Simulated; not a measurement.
## SrAl2S4 (Cccm): Al_i (6-fold void), q = +3

Aim: the structure, spin and electronic states of Al_i (6-fold void) in SrAl2S4 (Cccm) with charge +3. The model is a cell of 56 host atoms with 1 Al put in.

Program: an electronic-structure code. Level of theory: plane-wave PAW DFT, PBEsol; relaxation and single points of a defect supercell at fixed charge in a uniform background. Results are calculated unless marked as measured.

### Step 1. The starting structure

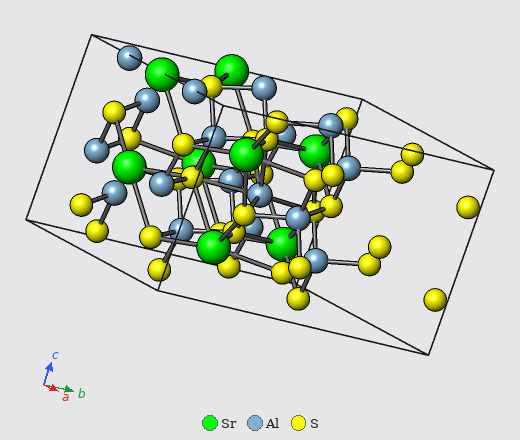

Start, viewed slightly off an axis; strontium green, aluminium light blue, sulfur yellow. Bonds to atoms that aren't drawn are left out.

The cell holds 57 atoms: 8 Sr, 17 Al and 32 S. Cell: a = 14.695 Å, b = 11.978 Å, c = 11.937 Å, α = 75.8°, β = 52.2°, γ = 52.0°. It derives from SrAl2S4 (space group Cccm). Nearest the centre at fractional (0.111, 0.111, 0.889): Al57 at 0.00 Å, S30 at 2.94 Å, S27 at 2.94 Å, Sr3 at 2.97 Å, Sr2 at 2.97 Å, S46 at 3.04 Å, S45 at 3.04 Å, S44 at 3.21 Å. The cell carries charge +3.

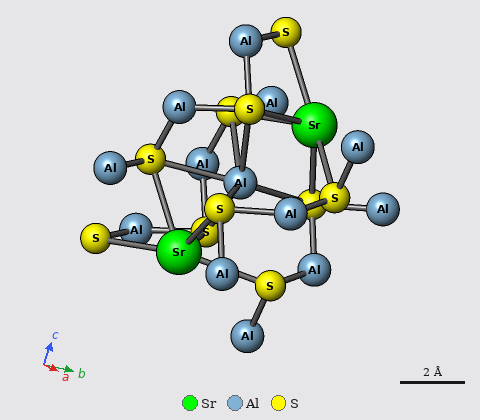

The atoms within 5 Å of the centre.

Screening for the image-charge correction: ε∞ = (5.15, 4.65, 4.64), ε0 = (9.32, 8.46, 7.92), from a response run on this crystal (DFPT, PBEsol) at that run's own cell.

The cell's shortest repeat is 11.8 Å.

### Step 2. Relaxing the atoms, PBEsol

Random displacements of about 0.05 Å break the site symmetry at the start, so that the relaxation can reach a distorted minimum if there is one. Forces are taken at one point at (¼, ¼, ¼). The cell holds 3 electrons fewer than the neutral one, with a uniform background that keeps it neutral on the whole.

qp3.relax/input.yaml

```yaml
crystal:
  lattice:
    - [0.0, 10.36681709, 10.41477452]
    - [5.91708563, 0.0, 10.41477452]
    - [5.91708563, 10.36681709, 0.0]
  atoms:
    - { symbol: Sr, position: [0.375, 0.875, 0.125] }
    - { symbol: Sr, position: [0.375, 0.875, 0.625] }
    - { symbol: Sr, position: [0.875, 0.375, 0.125] }
    - { symbol: Sr, position: [0.875, 0.375, 0.625] }
    - { symbol: Sr, position: [0.125, 0.625, 0.375] }
    - { symbol: Sr, position: [0.125, 0.625, 0.875] }
    - { symbol: Sr, position: [0.625, 0.125, 0.375] }
    - { symbol: Sr, position: [0.625, 0.125, 0.875] }
    - { symbol: Al, position: [0.11860939, 0.88139061, 0.11981368] }
    - { symbol: Al, position: [0.11860939, 0.88139061, 0.61981368] }
    - { symbol: Al, position: [0.61860939, 0.38139061, 0.11981368] }
    - { symbol: Al, position: [0.61860939, 0.38139061, 0.61981368] }
    - { symbol: Al, position: [0.38139061, 0.61860939, 0.38018632] }
    - { symbol: Al, position: [0.38139061, 0.61860939, 0.88018632] }
    - { symbol: Al, position: [0.88139061, 0.11860939, 0.38018632] }
    - { symbol: Al, position: [0.88139061, 0.11860939, 0.88018632] }
    - { symbol: Al, position: [0.36981368, 0.13018632, 0.36860939] }
    - { symbol: Al, position: [0.36981368, 0.13018632, 0.86860939] }
    - { symbol: Al, position: [0.86981368, 0.63018632, 0.36860939] }
    - { symbol: Al, position: [0.86981368, 0.63018632, 0.86860939] }
    - { symbol: Al, position: [0.13018632, 0.36981368, 0.13139061] }
    - { symbol: Al, position: [0.13018632, 0.36981368, 0.63139061] }
    - { symbol: Al, position: [0.63018632, 0.86981368, 0.13139061] }
    - { symbol: Al, position: [0.63018632, 0.86981368, 0.63139061] }
    - { symbol: S, position: [0.32363615, 0.67636385, 0.09106717] }
    - { symbol: S, position: [0.32363615, 0.67636385, 0.59106717] }
    - { symbol: S, position: [0.82363615, 0.17636385, 0.09106717] }
    - { symbol: S, position: [0.82363615, 0.17636385, 0.59106717] }
    - { symbol: S, position: [0.17636385, 0.82363615, 0.40893283] }
    - { symbol: S, position: [0.17636385, 0.82363615, 0.90893283] }
    - { symbol: S, position: [0.67636385, 0.32363615, 0.40893283] }
    - { symbol: S, position: [0.67636385, 0.32363615, 0.90893283] }
    - { symbol: S, position: [0.34106717, 0.15893283, 0.07363615] }
    - { symbol: S, position: [0.34106717, 0.15893283, 0.57363615] }
    - { symbol: S, position: [0.84106717, 0.65893283, 0.07363615] }
    - { symbol: S, position: [0.84106717, 0.65893283, 0.57363615] }
    - { symbol: S, position: [0.15893283, 0.34106717, 0.42636385] }
    - { symbol: S, position: [0.15893283, 0.34106717, 0.92636385] }
    - { symbol: S, position: [0.65893283, 0.84106717, 0.42636385] }
    - { symbol: S, position: [0.65893283, 0.84106717, 0.92636385] }
    - { symbol: S, position: [0.41743096, 0.91743096, 0.33256904] }
    - { symbol: S, position: [0.41743096, 0.91743096, 0.83256904] }
    - { symbol: S, position: [0.91743096, 0.41743096, 0.33256904] }
    - { symbol: S, position: [0.91743096, 0.41743096, 0.83256904] }
    - { symbol: S, position: [0.08256904, 0.08256904, 0.16743096] }
    - { symbol: S, position: [0.08256904, 0.08256904, 0.66743096] }
    - { symbol: S, position: [0.58256904, 0.58256904, 0.16743096] }
    - { symbol: S, position: [0.58256904, 0.58256904, 0.66743096] }
    - { symbol: S, position: [0.08256904, 0.58256904, 0.16743096] }
    - { symbol: S, position: [0.08256904, 0.58256904, 0.66743096] }
    - { symbol: S, position: [0.58256904, 0.08256904, 0.16743096] }
    - { symbol: S, position: [0.58256904, 0.08256904, 0.66743096] }
    - { symbol: S, position: [0.41743096, 0.41743096, 0.33256904] }
    - { symbol: S, position: [0.41743096, 0.41743096, 0.83256904] }
    - { symbol: S, position: [0.91743096, 0.91743096, 0.33256904] }
    - { symbol: S, position: [0.91743096, 0.91743096, 0.83256904] }
    - { symbol: Al, position: [0.110877, 0.110877, 0.889123] }
  host:
    repeats: [1, 1, 1]
    atoms:
      - { symbol: Sr, position: [0.375, 0.875, 0.125] }
      - { symbol: Sr, position: [0.375, 0.875, 0.625] }
      # ... 54 more atoms of the perfect host
total_charge: 3
basis:
  ecutwfc: 420
  xc_grid: 2
hamiltonian:
  xc: pbesol
kpoints:
  mp_grid: { grid: [1, 1, 1], shift: [0.25, 0.25, 0.25] }
scf:
  occupations: { method: fixed }
  max_iter: 80
output:
  forces: true
  charged_corrections:
    epsilon: [5.15, 4.65, 4.64]
    static_epsilon: [9.32, 8.46, 7.92]
    defect_position: [0.110877, 0.110877, 0.889123]
relax:
  f_tol: 0.02
  max_steps: 80
  random_displacement: { amplitude: 0.05, seed: 4304 }
checkpoint:
  write: "../qp3.relax.run"
  compress: false
  write_wavefunctions: true
  write_every: 100000
```

Run with:

```sh
$ dft run input.yaml --threads 4 --pin off --max-ram 7536MiB --backend cpu --events-out ev --progress --plain --runs-dir out
```

Numbers of over 12 decimals in the logs are rounded to 6 here.

What it wrote:

```text
[... repeated set-up lines and file paths are left out, and long positions are rounded to six places ...]
Engine: dft, x86_64-unknown-linux-gnu
Pseudopotentials: kind: paw
Pseudopotential: Sr, paw, valence charge 10, recommended cutoff 420 eV (normal), Sr.paw
Pseudopotential: Al, paw, valence charge 3, recommended cutoff 420 eV (normal), Al.paw
Pseudopotential: S, paw, valence charge 6, recommended cutoff 420 eV (normal), S.paw
Functional definition: PBEsol
  exchange = pbesol_x
  correlation = pbesol_c
Crystal: 57 atoms, lattice volume = 1277.713 Å³
Basis set: ecut = 420 eV, 24919 PW (Γ), exchange–correlation on 200×162×160 points (8 copies of the dense FFT grid, shifted against one another)
Bands: 217, of which v1, the nominal top of the filled ones, is band 160 counted from 1 (159 counted from 0)
Symmetry: 1 space group operations
k-points: 1
Non-local potential: Sr, projectors of the file, l = 0: 3, l = 1: 2, l = 2: 2
Non-local potential: Al, projectors of the file, l = 0: 2, l = 1: 2, l = 2: 1
Non-local potential: S, projectors of the file, l = 0: 2, l = 1: 2, l = 2: 2
PAW form: soft (Blöchl's): semilocal exchange-correlation on the pseudo side does not see the compensation charge
PAW frozen core: Sr, regenerated for the run's functional, and the local potential with it (the file was generated under x = pbe(κ = 0.804, μ = 0.219515), c = pbe(β = 0.066725))
PAW frozen core: Al, regenerated for the run's functional, and the local potential with it (the file was generated under x = pbe(κ = 0.804, μ = 0.219515), c = pbe(β = 0.066725))
PAW frozen core: S, regenerated for the run's functional, and the local potential with it (the file was generated under x = pbe(κ = 0.804, μ = 0.219515), c = pbe(β = 0.066725))
PAW one-centre angular grid: Sr, 110 points (default); XC on 64 Gauss nodes
PAW one-centre angular grid: Al, 110 points (default); XC on 64 Gauss nodes
PAW one-centre angular grid: S, 110 points (default); XC on 64 Gauss nodes
Initial density: superposition of atomic densities (neutral atoms scaled as one to the charged cell's electrons: chi_scale 0, normalization atom), corrected by the library's trained network
Initial wavefunctions: pseudopotential atomic-orbital guess
Functional: x = pbesol(κ = 0.804, μ = 0.123457), c = pbesol(β = 0.046)
SCF iter   1: F=—  HF=-65268.727405 eV  |F-HF|=—  |Δ(HF+E_count)|=         —  Δρ=8.93e-3  dr2=5.30e0  ethr=1.77e-3  ⟨swp⟩=6.0  Hψ=764  notcnv=0  defer=55
preconditioner: auto → Resta (q_TF=auto, 2.166 Å⁻¹)  ε∞=3.5  [insulator: Δε(μ)=0.583 eV  Ē_g=11.508 eV  n_scr=192 (ndim 8)  ℏωp=18.1 eV  f_vac=0.031  ε∞_Penn≈3.5]
SCF iter   2: F=—  HF=-65267.766782 eV  |F-HF|=—  |Δ(HF+E_count)|=   9.61e-1  Δρ=6.00e-3  dr2=2.32e0  ethr=1.66e-3  ⟨swp⟩=4.0  Hψ=330  notcnv=0  defer=55
SCF iter   3: F=—  HF=-65267.722567 eV  |F-HF|=—  |Δ(HF+E_count)|=   4.42e-2  Δρ=4.03e-3  dr2=8.77e-1  ethr=7.25e-4  ⟨swp⟩=4.0  Hψ=245  notcnv=0  defer=55
SCF iter   4: F=—  HF=-65267.605133 eV  |F-HF|=—  |Δ(HF+E_count)|=   1.17e-1  Δρ=2.32e-3  dr2=2.90e-1  ethr=2.74e-4  ⟨swp⟩=3.0  Hψ=228  notcnv=0  defer=55
SCF iter   5: F=—  HF=-65267.563081 eV  |F-HF|=—  |Δ(HF+E_count)|=   4.21e-2  Δρ=8.12e-4  dr2=2.44e-2  ethr=9.06e-5  ⟨swp⟩=3.0  Hψ=172  notcnv=0  defer=55
SCF iter   6: F=—  HF=-65267.561387 eV  |F-HF|=—  |Δ(HF+E_count)|=   1.69e-3  Δρ=6.96e-4  dr2=2.34e-2  ethr=7.63e-6  ⟨swp⟩=3.0  Hψ=244  notcnv=0  defer=55
SCF iter   7: F=—  HF=-65267.560352 eV  |F-HF|=—  |Δ(HF+E_count)|=   1.03e-3  Δρ=2.30e-4  dr2=2.38e-3  ethr=7.30e-6  ⟨swp⟩=1.0  Hψ=164  notcnv=0  defer=55
SCF iter   8: F=—  HF=-65267.561162 eV  |F-HF|=—  |Δ(HF+E_count)|=   8.10e-4  Δρ=8.47e-5  dr2=2.30e-4  ethr=7.43e-7  ⟨swp⟩=1.0  Hψ=217  notcnv=0  defer=55
SCF iter   9: F=—  HF=-65267.561166 eV  |F-HF|=—  |Δ(HF+E_count)|=   4.23e-6  Δρ=4.84e-5  dr2=7.95e-5  ethr=7.19e-8  ⟨swp⟩=2.0  Hψ=237  notcnv=0  defer=55
SCF iter  10: F=—  HF=-65267.561182 eV  |F-HF|=—  |Δ(HF+E_count)|=   1.61e-5  Δρ=1.89e-5  dr2=1.47e-5  ethr=2.49e-8  ⟨swp⟩=3.0  Hψ=273  notcnv=0  defer=55
SCF iter  11: F=-65267.561191 eV  HF=-65267.561189 eV  |F-HF|=1.37e-6  |Δ(HF+E_count)|=   6.92e-6  Δρ=8.47e-6  dr2=2.65e-6  ethr=3.12e-9  ⟨swp⟩=4.0  Hψ=615  notcnv=0
SCF 1 converged in 11 iterations: F = -65267.561191 eV  dr2 = 2.65e-6
  greatest PAW one-centre occupation: 0.986 electrons in one spin orbital (limit 2), on the Sr atom at site 6 (counted from 0), in its partial waves of l = 0
relax step   1: F+E_penalty+E_count = -65267.56119078 eV  Δ(F+E_penalty+E_count) = +0.000e0 eV  max|allowed force component| = 1.826e0 eV/Å  Δτ_max = 0.0000 Å  (11 SCF iters, dr2 threshold 1.00e-5 eV, accepted)
[... the SCF cycles and remarks between the steps are left out from here to the last step ...]
relax step   2: F+E_penalty+E_count = -65269.09103779 eV  Δ(F+E_penalty+E_count) = -1.530e0 eV  max|allowed force component| = 9.471e-1 eV/Å  Δτ_max = 0.1981 Å  (6 SCF iters, dr2 threshold 1.00e-4 eV, accepted)
relax step   3: F+E_penalty+E_count = -65270.21924148 eV  Δ(F+E_penalty+E_count) = -1.128e0 eV  max|allowed force component| = 8.799e-1 eV/Å  Δτ_max = 0.1979 Å  (6 SCF iters, dr2 threshold 5.61e-5 eV, accepted)
relax step   4: F+E_penalty+E_count = -65270.56028324 eV  Δ(F+E_penalty+E_count) = -3.410e-1 eV  max|allowed force component| = 5.381e-1 eV/Å  Δτ_max = 0.1983 Å  (5 SCF iters, dr2 threshold 1.00e-4 eV, accepted)
relax step   5: F+E_penalty+E_count = -65270.79870766 eV  Δ(F+E_penalty+E_count) = -2.384e-1 eV  max|allowed force component| = 2.526e-1 eV/Å  Δτ_max = 0.1952 Å  (5 SCF iters, dr2 threshold 1.00e-4 eV, accepted)
relax step   6: F+E_penalty+E_count = -65271.02226902 eV  Δ(F+E_penalty+E_count) = -2.236e-1 eV  max|allowed force component| = 2.618e-1 eV/Å  Δτ_max = 0.2000 Å  (6 SCF iters, dr2 threshold 1.41e-5 eV, accepted)
relax step   7: F+E_penalty+E_count = -65271.15237503 eV  Δ(F+E_penalty+E_count) = -1.301e-1 eV  max|allowed force component| = 1.192e-1 eV/Å  Δτ_max = 0.1949 Å  (6 SCF iters, dr2 threshold 1.51e-5 eV, accepted)
relax step   8: F+E_penalty+E_count = -65271.16934763 eV  Δ(F+E_penalty+E_count) = -1.697e-2 eV  max|allowed force component| = 2.405e-1 eV/Å  Δτ_max = 0.0918 Å  (6 SCF iters, dr2 threshold 2.94e-6 eV, accepted)
relax step   9: F+E_penalty+E_count = -65271.19383808 eV  Δ(F+E_penalty+E_count) = -2.449e-2 eV  max|allowed force component| = 1.166e-1 eV/Å  Δτ_max = 0.1205 Å  (5 SCF iters, dr2 threshold 1.20e-5 eV, accepted)
relax step  10: F+E_penalty+E_count = -65271.20250902 eV  Δ(F+E_penalty+E_count) = -8.671e-3 eV  max|allowed force component| = 7.161e-2 eV/Å  Δτ_max = 0.0400 Å  (5 SCF iters, dr2 threshold 3.20e-6 eV, accepted)
relax step  11: F+E_penalty+E_count = -65271.20416226 eV  Δ(F+E_penalty+E_count) = -1.653e-3 eV  max|allowed force component| = 4.380e-2 eV/Å  Δτ_max = 0.0218 Å  (5 SCF iters, dr2 threshold 1.21e-6 eV, accepted)
relax step  12: F+E_penalty+E_count = -65271.20552116 eV  Δ(F+E_penalty+E_count) = -1.359e-3 eV  max|allowed force component| = 1.140e-2 eV/Å  Δτ_max = 0.0100 Å  (5 SCF iters, dr2 threshold 7.18e-7 eV, accepted)
iter 1 solved again at ethr=6.24e-11 eV; its pass at ethr=3.10e-3 eV (dr2=2.00e-7 eV) is discarded
SCF iter   1: F=—  HF=-65271.205521 eV  |F-HF|=—  |Δ(HF+E_count)|=         —  Δρ=3.05e-6  dr2=2.00e-7  ethr=6.24e-11  ⟨swp⟩=1.0  Hψ=500  notcnv=0  defer=50
SCF iter   2: F=-65271.205521 eV  HF=-65271.205521 eV  |F-HF|=5.52e-8  |Δ(HF+E_count)|=   4.79e-7  Δρ=1.69e-6  dr2=5.88e-8  ethr=3.13e-11  ⟨swp⟩=2.0  Hψ=668  notcnv=0
SCF 13 converged in 2 iterations: F = -65271.205521 eV  dr2 = 5.88e-8
relax step  13: F+E_penalty+E_count = -65271.20552122 eV  Δ(F+E_penalty+E_count) = -6.043e-8 eV  max|allowed force component| = 1.141e-2 eV/Å  Δτ_max = 0.0000 Å  (2 SCF iters, accepted)
NSCF: frozen V_eff on 1 k-points
the band table was solved once a step of the walk had ended and its energy, with any forces and stress, was formed, with the checks that follow a solve (1204 applications of the Hamiltonian). They found nothing against the state; [...]
SCF converged after 2 iterations
Free energy (F): -65271.205521 eV
Harris-Foulkes:  -65271.205521 eV  (|F-HF|=5.52e-8)
Internal energy: -65271.205521 eV  (E = F + TS)
E sigma→0 (E₀):  -65271.205521 eV
Fermi energy:    4.660807 eV
--- Per-component energies (eV) ---
  E_band       = -943.246073
  E_kinetic    = 5771.880932
  E_local      = -10185.878389  (includes V_loc(G=0)·N_el)
  E_nonlocal   = 2707.020433
  E_hartree    = 2947.973961
  E_xc         = -5114.391547
  E_vxc        = -4578.082357  (∫ρ·V_xc dr)
  E_paw        = -47580.162781  (= ΣΔE_a)
  E_vpaw       = -554.133376  (= ΣTr[D̂ρ^β])
  E_aug_tail   = -0.000001  (compensation charges beyond the density's cutoff)
  E_ewald      = -13821.030648
  E_core_change = 3.382520  (= ΣΔE_core)
  E_smearing   = -0.000000  (= −TS)
  E_closure    = -0.000000  (closes the sum)
  E_deformation_potential = 37.449638  (in the stress; not in F)
  Σ components = -65271.205521   (vs F -65271.205521, Δ=0.00e0)
--- Forces (eV/Å), atoms counted from 1 ---
  atom   1  Sr    -0.00164821     0.00186215     0.00136874
  atom   2  Sr    -0.00284995    -0.00073903     0.00201804
  atom   3  Sr     0.00119493     0.00283475    -0.00034736
  [... 12 atoms left out ...]
  atom  16  Al    -0.00300151    -0.00070030    -0.00766630
  [... 10 atoms left out ...]
  atom  27  S      0.00045576    -0.00086454     0.00279899
  [... 2 atoms left out ...]
  atom  30  S     -0.00113703    -0.00301321     0.00437889
  [... 11 atoms left out ...]
  atom  42  S      0.00373364    -0.00150063    -0.00316788
  [... 1 atom left out ...]
  atom  44  S      0.00723390    -0.00050307    -0.00320555
  atom  45  S     -0.00501026     0.00007459    -0.00054709
  atom  46  S     -0.00769908     0.00425530     0.00115343
  [... 10 atoms left out ...]
  atom  57  Al     0.00189140     0.00134846    -0.00448791
  max |Σ_I F_I| component: 8.94e-5 eV/Å
--- Charged-cell corrections in eV (Makov–Payne, q = +3.000 e, ε = [9.320, 8.460, 7.920]) ---
  F (periodic)     = -65271.205521  (uncorrected; the corrections below are reported, never added to it)
  E_corr1          = +2.008971  (monopole, q²α_M/2ε̄L, of the cell on which ε is isotropic)
  F Makov-Payne    = -65269.196550  (F + E_corr1; no measured alignment; for a localised charge, not one spread in a band: unchecked)
  no potential alignment in this run, which stands beside a crystal: run the host's input off dft write-host-input, and read the two finished runs by dft place-levels (neither reads a slab, a wire or a sheet, whose cell leaves a vacuum)
--- Band table (eV) ---
  k-point 0: bands = ["-28.7979", "-28.7976", "-28.7942", "-28.7905", [... 209 left out ...] "10.7948", "10.8296", "10.8862", "10.9508"]
--- Relaxed structure (13 steps of the walk, 13 accepted, 0 SCFs on fresh bases) ---
  F+E_penalty+E_count = -65271.20552122 eV   max|allowed force component| = 1.141e-2 eV/Å
  atoms:
    - { symbol: Sr, position: [0.386531, 0.874058, 0.113737] }
    - { symbol: Sr, position: [0.418238, 0.850429, 0.584821] }
    - { symbol: Sr, position: [0.850464, 0.418300, 0.146313] }
    [... 12 atoms left out ...]
    - { symbol: Al, position: [0.857220, 0.118916, 0.888748] }
    [... 10 atoms left out ...]
    - { symbol: S, position: [0.810780, 0.172179, 0.096771] }
    [... 2 atoms left out ...]
    - { symbol: S, position: [0.172249, 0.810571, 0.920464] }
    [... 11 atoms left out ...]
    - { symbol: S, position: [0.415389, 0.918984, 0.824405] }
    [... 1 atom left out ...]
    - { symbol: S, position: [0.917881, 0.416389, 0.841688] }
    - { symbol: S, position: [0.075993, 0.082390, 0.117895] }
    - { symbol: S, position: [0.082543, 0.075682, 0.723684] }
    [... 10 atoms left out ...]
    - { symbol: Al, position: [0.053890, 0.053604, 0.946207] }
```

Wall time 57 s (4 threads of Intel Xeon 6975P-C (Granite Rapids), shared host); peak memory 1.9 GiB; 3.4 min of CPU time.

Relaxation path:

```csv
step,energy less that of the first step (eV),largest force component (eV/Å)
1,0.0000,1.8262
2,-1.5298,0.9471
3,-2.6580,0.8799
4,-2.9991,0.5381
5,-3.2375,0.2526
6,-3.4611,0.2618
7,-3.5912,0.1192
8,-3.6082,0.2405
9,-3.6326,0.1166
10,-3.6413,0.0716
11,-3.6430,0.0438
12,-3.6443,0.0114
13,-3.6443,0.0114
```

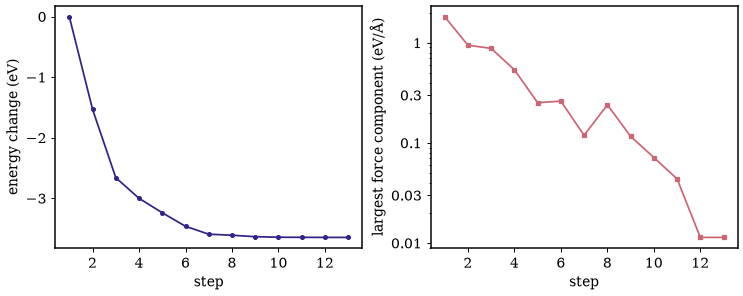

Energy and largest force along the relaxation.

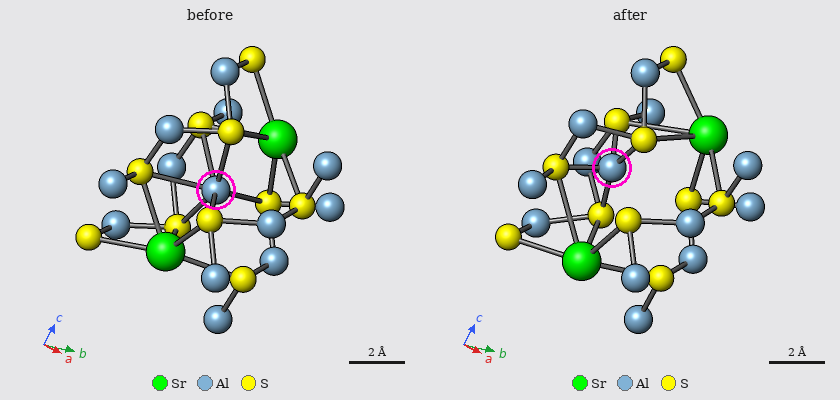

Before and after: the atoms that start within 5 Å of the centre. Al57, which moves most, is ringed if it is among them.

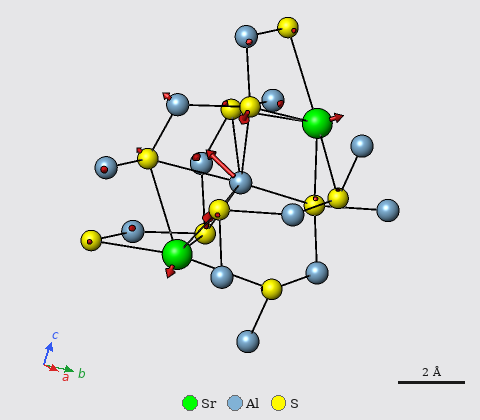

Displacements in the relaxation from the typed sites near the centre, exaggerated, the mean shift taken out; the longest in the cell stands for 1.19 Å.

The atoms that moved most (Å, from the sites as typed, ahead of the random displacement, the mean shift of all atoms taken out):

```csv
atom,dx,dy,dz,length
Al57,-0.001,0.001,-1.194,1.194
S46,0.292,0.583,-0.076,0.656
S45,-0.294,-0.582,-0.074,0.656
Sr2,-0.383,0.032,0.191,0.429
Sr3,0.382,-0.033,0.192,0.429
Al9,-0.053,0.164,-0.252,0.306
Al16,0.052,-0.162,-0.252,0.304
S29,0.112,0.078,0.172,0.219
```

The largest force component ends at 0.0114 eV/Å, within the tolerance of 0.02 eV/Å. The energy fell by 3.64 eV, counted from the randomly displaced start.

Neighbours of Al57 at the end:

```csv
atom,distance (Å)
S30,2.267
S27,2.267
S45,2.393
S46,2.393
Al16,2.969
Al9,2.969
Sr2,3.739
Sr3,3.740
S42,3.750
S44,3.759
```

(Part 1 of 2 ends here.)

[Logs are printed without paths, hosts, clocks, repeated set-up lines and the standing remarks that a program may print on its own settings, such as how far it seeks lower states.]

[Hosts, paths, dates, database ids (printed as entryN), source tags and the programs' standing remarks are cut or masked in the printed files.]

[A defect's name tells the site on which it was built; relaxed atoms can leave that site.]

[For some hosts the program warned that the k-mesh of the response run may be too coarse for force constants and the static dielectric constant; such warnings are not shown here.]
